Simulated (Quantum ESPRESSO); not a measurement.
Consider SrMoO3 (Pm-3m).

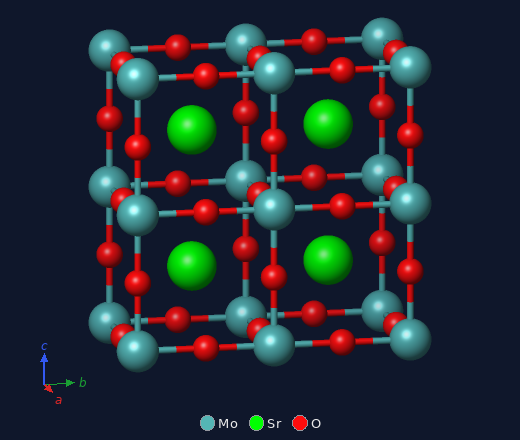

The structure (molybdenum teal, strontium green, oxygen red). 1×2×2 cells are drawn. Some periodic images of atoms are drawn too.

```xyz
5
Lattice="4.0806 0.0000 0.0000 0.0000 4.0806 0.0000 0.0000 0.0000 4.0806" Properties=species:S:1:pos:R:3 pbc="T T T"
Mo    0.0000    0.0000    0.0000
Sr    2.0403    2.0403    2.0403
O     0.0000    0.0000    2.0403
O     0.0000    2.0403    0.0000
O     2.0403    0.0000    0.0000
```

Absorber: atom 3, with 2 Mo at 2.04 Å (linear, site symmetry 4/mmm). Method: Quantum ESPRESSO XSpectra, PBEsol, excited-electron core hole (neutral cell), 10-atom cell with 5.8 Å between holes, 7×7×7 k points, dipole transitions, Lorentzian half width 0.3 eV up to 4 eV, rising linearly to 2.5 eV at 25 eV.

**Question.** Where do the maxima of the O K edge fall?

Main maxima up to 24 eV above the zero (height): 0.1 eV (1.08), 3.6 eV (2.35), 10.3 eV (1.21) and 16.8 eV (0.84). A K edge sees empty p states; the first features are O p mixed into the empty d states of the Mo neighbours, and the broad ones above probably into the cations' higher empty bands. The total-energy difference is 536.81 eV. One term is added: -8.91 eV, since the hole is spin-paired here and a spin-polarised one costs that much less in the free atom (computed apart). The photon energy is then 527.90 eV. The functional leaves an error in such absolute values: in the free atom PBEsol prices this hole 2.1 eV below PBE (computed apart), and PBE is itself good to a few eV.

The O K spectrum (energy from the energy zero of the input (xe0, at the border of filled and empty states); intensity scaled to a mean of 1 over the first 20 eV; the points at xe0, where the cut of filled states can leave a spike, are interpolated):

| E (eV) | intensity |
| --- | --- |
| -2.0 | 0.06 |
| -0.5 | 0.28 |
| 1.0 | 0.70 |
| 2.5 | 1.18 |
| 4.0 | 2.13 |
| 5.5 | 1.27 |
| 7.0 | 0.72 |
| 8.5 | 0.99 |
| 10.0 | 1.19 |
| 11.5 | 1.00 |
| 13.0 | 0.67 |
| 14.5 | 0.65 |
| 16.0 | 0.80 |
| 17.5 | 0.82 |
| 19.0 | 0.69 |
| 20.5 | 0.58 |
| 22.0 | 0.56 |
| 23.5 | 0.60 |
| 25.0 | 0.68 |
| 26.5 | 0.77 |
| 28.0 | 0.84 |
| 29.5 | 0.89 |
| 31.0 | 0.87 |

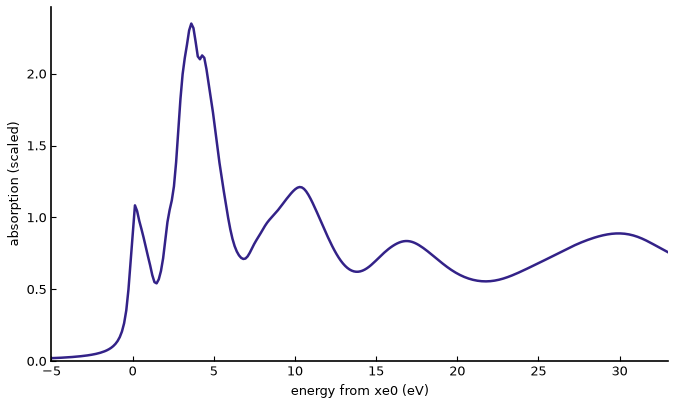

The O K edge.

The unit cell's mesh shows no gap over 0.35 eV. That is right for a metallic compound; for a small-gap or correlated insulator it would be the fault of the functional or of the assumed magnetic order, and the hole would be screened too well. The holes are only 5.8 Å apart, so the shape is probably not converged with cell size; no larger cell was run here. The structure is a computed Materials Project entry and may be a hypothetical form.

Wall times of the underlying runs (PBEsol, SrMoO3, cutoff 50 Ry), on shared hosts:

| program | run | atoms | k-mesh | core hole | hardware | wall time |
| --- | --- | --- | --- | --- | --- | --- |
| Quantum ESPRESSO's pw.x | SCF | 5 | 7×7×7 | – | 4 MPI ranks of Intel Xeon Platinum 8259CL at 2.50GHz (Skylake/Cascade Lake) | 33 s |
| Quantum ESPRESSO's pw.x | SCF | 10 | 6×6×6 | XCH | 4 MPI ranks of Intel Xeon Platinum 8259CL at 2.50GHz (Skylake/Cascade Lake) | 1.7 min |
| Quantum ESPRESSO's xspectra.x | a stored spectrum broadened anew | 10 | 7×7×7 | XCH | 1 thread of Intel Xeon Platinum 8259CL at 2.50GHz (Skylake/Cascade Lake) | 11 s |

Each time is that of one step. Some steps read the files of earlier runs, which need not all be listed here.

[Banner, clock and machine lines of the logs are left out without a mark of their own.]

[Logs are printed without paths, hosts, clocks, repeated set-up lines and the standing remarks that a program may print on its own settings, such as how far it seeks lower states.]

[Hosts, paths, dates, database ids (printed as entryN), source tags and the programs' standing remarks are cut or masked in the printed files.]

[Lists of maxima count a maximum above −3 eV only where it reaches 4 % of the highest in the window and stands out from its surroundings by 2 % of it (1.5 % where it reaches 55 %); shoulders and weaker maxima are passed over, and of the rest the first, up to two pre-edge ones and the few strongest are named.]

[This study's Quantum ESPRESSO runs used version 7.5.]
